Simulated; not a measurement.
# AgCl: the best doping with holes

Chlorargyrite (AgCl) (space group Fm3̄m, No. 225), with a = 5.470 Å, at 600 K. The bands were computed in the unnamed code with PBEsol on 18 × 18 × 18 k-points. The curves assume rigid bands and one relaxation time τ for all carriers. The cell is the measured one.

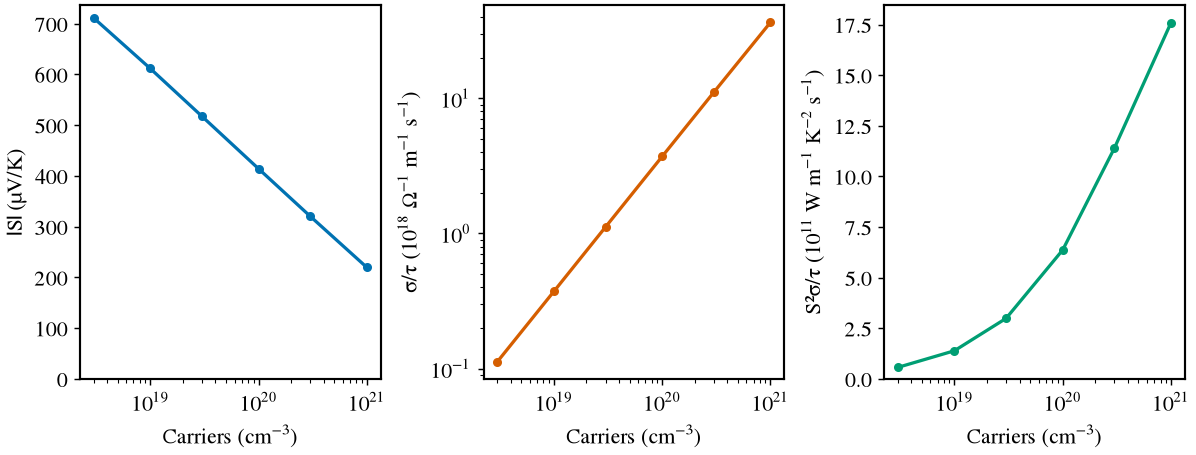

More holes conduct better but lower |S|; S²σ weighs the two. Here S²σ/τ still rises at 10²¹ cm⁻³, the heaviest doping shown, where |S| is 220 µV/K. To turn this into a power factor one needs τ, which these bands don't give: with τ = 10 fs it would be 180 µW cm⁻¹ K⁻². Dopants may not dissolve in such amounts. The bands have no spin–orbit coupling, which in a crystal with Ag shifts and splits the band edges somewhat.

Measured cost of this study's runs, whether or not they are used above (unnamed code, PBEsol, AgCl, 2 atoms, k-mesh 8×8×8, cutoff 420 eV), all on 4 threads of Arm Neoverse V1, shared host:

| run | dense mesh | wall time |
| --- | --- | --- |
| SCF | – | 0.83 s |
| SCF, dense-mesh levels and bands, from a saved state | 18×18×18 | 2.3 s |
| SCF and states at listed k-points, from a saved state | – | 1.5 s |
